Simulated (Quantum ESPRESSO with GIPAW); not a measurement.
# Reading a 11B spectrum of RbBe2BO3F2

A crystal of composition RbBe2BO3F2 (one database entry, not always the ambient form) has the 11B spectrum and parameters below, calculated by GIPAW (PBEsol; shifts against BF3.Et2O, scatter of the reference line 2 ppm; spans on the shift scale).

| line | δ_iso (ppm) | relative area | span (ppm) | skew |
| --- | --- | --- | --- | --- |
| A | 20.0 | 1 | 1.9 | 1.00 |

Q: What surrounds each B site, and how symmetric is it?

A: skew ±1 point to an axis of order three or more.  The structure behind these values (space group R32; other structures could give like values):

| line | surroundings | neighbours | bonds (Å) | site symmetry |
| --- | --- | --- | --- | --- |
| A | BO3 | 3 | 1.377 | 32 |

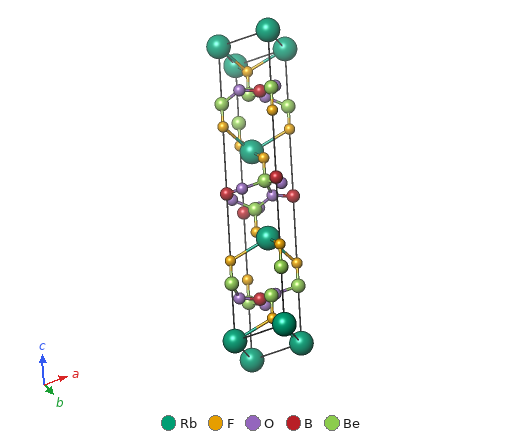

The structure (rubidium teal, fluorine orange, oxygen purple, boron red, beryllium green). Bonds to atoms that aren't drawn are left out. Some periodic images of atoms are drawn too.

Measured cost of this study's runs, whether or not they are used above (PBEsol, RbBe2BO3F2, 9 atoms, k-mesh 4×4×4, cutoff 55 Ry), all on 4 MPI ranks of Arm Neoverse V2, shared host:

| program | run | wall time |
| --- | --- | --- |
| Quantum ESPRESSO's pw.x | SCF | 59 s |
| Quantum ESPRESSO's gipaw.x | NMR shieldings | 5 min |

Each time is that of one step. Some steps read the files of earlier runs, which need not all be listed here.

[Hosts, paths, dates, database ids (printed as entryN), source tags and the programs' standing remarks are cut or masked in the printed files.]

[This study's Quantum ESPRESSO runs used a patched development version (8.0dev).]
